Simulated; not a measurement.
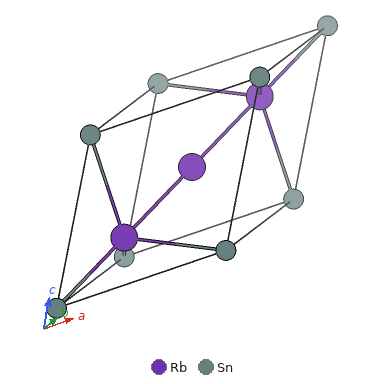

System: Rb₃Sn, space group Fm-3m (No. 225). The picture shows the cell.

Structure:
```xyz
4
Lattice="0.0000 4.6586 4.6586 4.6586 0.0000 4.6586 4.6586 4.6586 0.0000" Properties=species:S:1:pos:R:3 pbc="T T T"
Rb    2.3293    2.3293    2.3293
Rb    6.9879    6.9879    6.9879
Rb    4.6586    4.6586    4.6586
Sn    0.0000    0.0000    0.0000
```

Input of one of the runs behind the figure:
```
crystal:
  lattice:
    - [0.0, 4.658584, 4.658584]
    - [4.658584, 0.0, 4.658584]
    - [4.658584, 4.658584, 0.0]
  atoms:
    - { symbol: Rb, position: [0.25, 0.25, 0.25] }
    - { symbol: Rb, position: [0.75, 0.75, 0.75] }
    - { symbol: Rb, position: [0.5, 0.5, 0.5] }
    - { symbol: Sn, position: [0.0, 0.0, 0.0], spin: 1.0 }
basis:
  ecutwfc: 500
kpoints:
  mp_grid: { grid: [8, 8, 8] }
hamiltonian:
  xc: r2scan
scf:
  occupations: { method: gaussian, width: 0.1 }
  lower_state_search: "off"
output:
  forces: true
  stress: true
  eigenvalues: true
  populations: true
magnetization:
  spin_polarized: true
```

Command:
```bash
dft run input.yaml --threads 1 --pin off --max-ram 2560MiB --backend cpu --events-out ev --progress --plain --runs-dir out
```

How it was computed, with an electronic-structure code: several magnetic starts of one crystal ranked at fixed atoms, signs over the magnetic atoms (u up, d down), a propagation vector with a half doubling the cell with reversed moments; plane-wave DFT of a periodic cell. Level: r2SCAN.

cell charge 0 e; exact exchange fraction 0; potentials PAW default; wave cutoff 500 eV; k mesh 8x8x8; k shift none; occupation rule Gaussian; occupation width 0.1 eV.

The k mesh is that of the cell as given; doubled cells use half as many points along the doubled vectors; key: 1 = non-magnetic; 2 = ferromagnetic; 3 = antiferromagnetic doubled q=(0 0 1/2).

Describe the result: the energy above the lowest of each magnetic start.

Among these starts the lowest is no. 2; the next, no. 3, is 2.1 meV/atom higher. In rising order: no. 2 (0.0), no. 3 (2.1), no. 1 (27.7), in meV/atom. The largest site moment, in μB, is 0.000 for no. 1, 0.575 for no. 2 and 0.502 for no. 3. The final order is non-magnetic for no. 1, ferromagnetic for no. 2 and antiferromagnetic for no. 3.

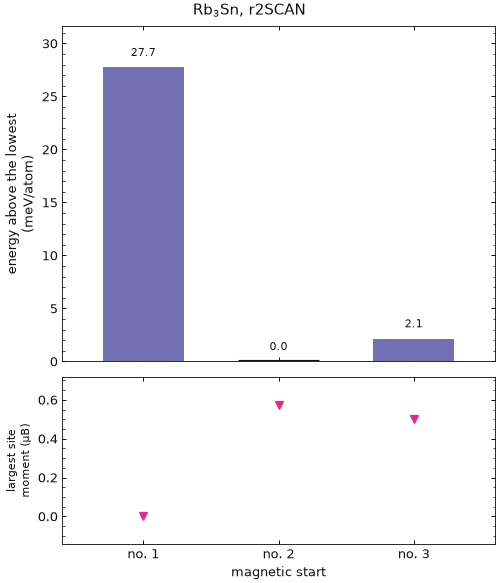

Limits of the calculation: not tested for a lower state; the state may not be the lowest.

Run times: 3 timed runs behind this (r2SCAN single point; inputs of 4 to 8 atoms) took 23 s to 5.1 min of wall time each, on one thread of Arm Neoverse V1. The hosts were shared, so the times are rough. The program was a development build.
